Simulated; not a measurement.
# MoS2: substituted relatives

What happens to the structure of MoS2 under Mo → Cr, S → O? Each swap replaces an element on all its sites; cell and atoms are relaxed again.

Program: an electronic-structure code. Level of theory: DFT PBE, scalar-relativistic, plane waves, PAW. These are calculated values, not measurements.

2 further runs of the same task are left out: 2 set aside as unsound or not needed.

## (1) The structure to begin with

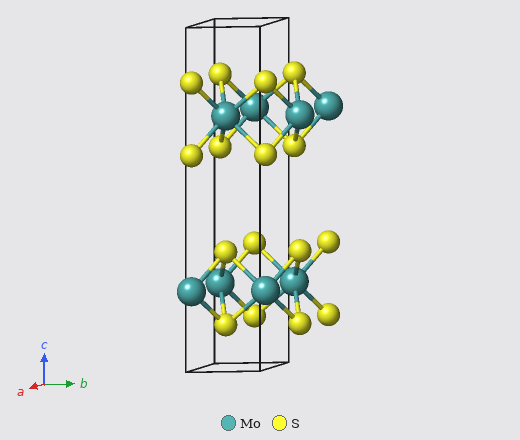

Start, viewed slightly off an axis; molybdenum teal, sulfur yellow. 2×2×1 cells are drawn.

As a file:

```
Mo S
1.0
     3.18507    0.00000    0.00000
    -1.59253    2.75835    0.00000
     0.00000    0.00000   14.80800
Mo S
2 4
Direct
  0.66667 0.33333 0.25000
  0.33333 0.66667 0.75000
  0.66667 0.33333 0.64448
  0.33333 0.66667 0.35552
  0.66667 0.33333 0.85552
  0.33333 0.66667 0.14448
```

It goes back to an entry of the Materials Project.

This cell was relaxed beforehand with the same method: volume 21.68 Å³/atom, gap on the mesh 1.45 eV.

## (2) Mo → Cr, S → O: the starting cell

The start of CrO2: fractional positions of relaxed MoS2, cell scaled by 0.827, a guess from tabulated radii. Atoms that may carry a moment start with parallel spins.

## (3) A first look at the start (CrO2)

File input.yaml:

```yaml
crystal:
  lattice:
    - [2.6327406366, 0.0, 0.0]
    - [-1.3163703183, 2.2800202729, 0.0]
    - [0.0, 0.0, 12.2401224052]
  atoms:
    - { symbol: Cr, position: [0.6666666667, 0.3333333333, 0.25], spin: 3.0 }
    - { symbol: Cr, position: [0.3333333333, 0.6666666667, 0.75], spin: 3.0 }
    - { symbol: O, position: [0.6666666667, 0.3333333333, 0.6444804121] }
    - { symbol: O, position: [0.3333333333, 0.6666666667, 0.3555195879] }
    - { symbol: O, position: [0.6666666667, 0.3333333333, 0.8555195879] }
    - { symbol: O, position: [0.3333333333, 0.6666666667, 0.1444804121] }
basis:
  ecutwfc: 420
kpoints:
  mp_grid: { grid: [6, 6, 2] }
hamiltonian:
  xc: pbe
scf:
  occupations: { method: gaussian, width: 0.1 }
  lower_state_search: "off"
output:
  forces: true
  stress: true
  eigenvalues: true
  populations: true
magnetization:
  spin_polarized: true
```

The run is started by

```bash
dft run input.yaml --threads 1 --pin off --max-ram 2560MiB --backend cpu --events-out ev --progress --plain --runs-dir out
```

What it wrote, shortened:

```text
Warning: RAYON_NUM_THREADS=1 ignored (pool sized by the plan → 1); use --threads N
[...]
Pseudopotentials: kind: paw
Pseudopotential: Cr, paw, valence charge 14, recommended cutoff 420 eV (normal), Cr.paw
Pseudopotential: O, paw, valence charge 6, recommended cutoff 420 eV (normal), O.paw
Functional definition: PBE
[...]
Crystal: 6 atoms, lattice volume = 73.474 Å³
Basis set: ecut = 420 eV, 1463 PW (Γ), exchange–correlation on 36×36×180 points (8 copies of the dense FFT grid, shifted against one another)
Bands: 35, of which v1, the nominal top of the filled ones, is band 26 counted from 1 (25 counted from 0)
Symmetry: 24 space group operations
Space group: P63/mmc (ITA 194), of the structure as read, at distance tolerance 4.2e-5 Å
Magnetic group: BNS 194.263 (UNI 1493), of the structure as read, at distance tolerance 4.2e-5 Å
k-points: 14 of 72
[...]
WARN: the starting moments were not kept: the SCF closed with an absolute magnetisation of 3.3e-6 μB, where they sum to 6 μB in size (2 sites). That is at most 0.1 of that sum. Measured as dr2_m measures the in/out step, that magnetisation stands 2.4e-12 eV from none, at or under the [...]
--- Forces (eV/Å), atoms counted from 1 ---
  atom   1  Cr     0.00000000     0.00000000    -0.00000000
  atom   2  Cr     0.00000000    -0.00000000     0.00000000
  atom   3  O     -0.00000000     0.00000000     3.43960779
  atom   4  O      0.00000000    -0.00000000    -3.43960779
  atom   5  O      0.00000000     0.00000000    -3.43960779
  atom   6  O      0.00000000    -0.00000000     3.43960779
[...]
--- Stress (GPa, compression-positive) ---
       -8.571116      -0.000000      -0.000000
        0.000000      -8.571116      -0.000000
       -0.000000      -0.000000     -38.764965
  P = ⅓ Tr σ = -18.6357 GPa (-186.357 kbar)
--- Band table (eV; the first three rows and the last of 28) ---
[...]
--- Löwdin populations: 6 sites ---
  site symbol       q [e]    m [muB]
     0     Cr     12.9915    -0.0000
     1     Cr     12.9915    -0.0000
     2      O      6.4347     0.0000
     3      O      6.4347     0.0000
     4      O      6.4347     0.0000
     5      O      6.4347     0.0000
  spilling = 0.005350 (of n_electrons = 52.000000)
```

Run time: 8.7 s. Hardware: 1 thread of Oxide Virtual Turin-like (Zen 5), shared host; peak memory 0.41 GiB.

Per atom:

```tsv
atom	Löwdin electrons
Cr1	12.99
Cr2	12.99
O3	6.43
O4	6.43
O5	6.43
O6	6.43
```

The Löwdin counts miss 0.28 of the 52 electrons, which the atomic orbitals do not span, so they are no charges.

The probe gives pressure -18.6 GPa, largest force 3.44 eV/Å, gap on this mesh 1.16 eV. With stress or forces this large, a rough relaxation on a coarse mesh goes ahead of the careful one.

[end of part 1 of 3]
